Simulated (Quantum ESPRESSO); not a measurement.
# RbScS₂: density of states by element and shell

RbScS₂, trigonal, space group R3̄m (No. 166), a = 3.830 Å and c = 22.656 Å. Computed with PBE in Quantum ESPRESSO (a plane-wave cutoff of 544 eV and 8 × 8 × 8 k-points). The curves are smoothed (Gaussian, σ = 0.2 eV). Zero is the top of the valence band.

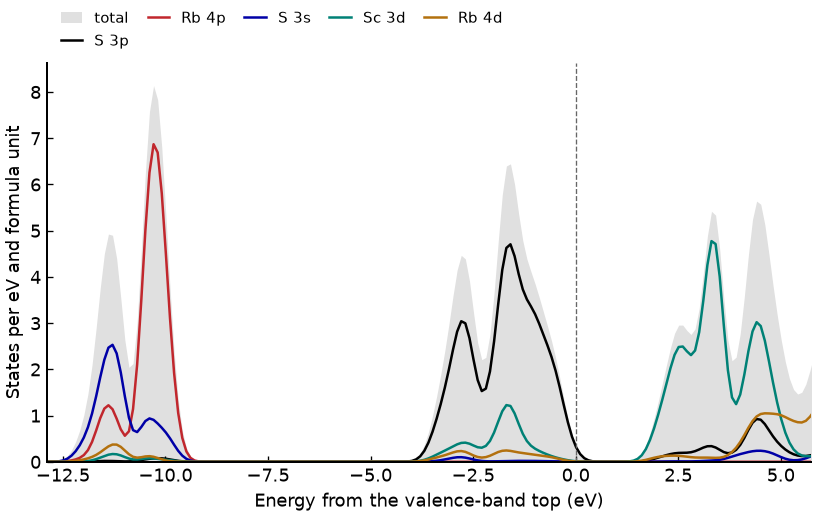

At the top of the valence band, within 1 eV of its edge, the states are mostly S 3p (86 %). Above the gap of 1.7 eV, the first 1.5 eV of empty states are mainly Sc 3d (83 %). The tallest filled peak in the plot stands near −10.3 eV and is mainly Rb 4p (84 %) with S 3s (11 %). The filled states in the plot form two groups, 5.9 eV from each other: 12 electrons per formula unit between −3.7 and 0.0 eV (S 3p leads) and 10 electrons per formula unit between −12.3 and −9.6 eV (Rb 4p leads).

PBE as a rule gives too small a gap.

Measured cost of this study's runs, whether or not they are used above (PBE, RbScS2, 4 atoms, k-mesh 8×8×8, cutoff 544.2 eV), all on 4 MPI ranks of Arm Neoverse V2, shared host:

| program | run | wall time |
| --- | --- | --- |
| Quantum ESPRESSO's pw.x | SCF | 52 s |
| Quantum ESPRESSO's projwfc.x | projections | 2.5 s |

Each time is that of one step. Some steps read the files of earlier runs, which need not all be listed here.

[This study's Quantum ESPRESSO runs used version 7.5.]
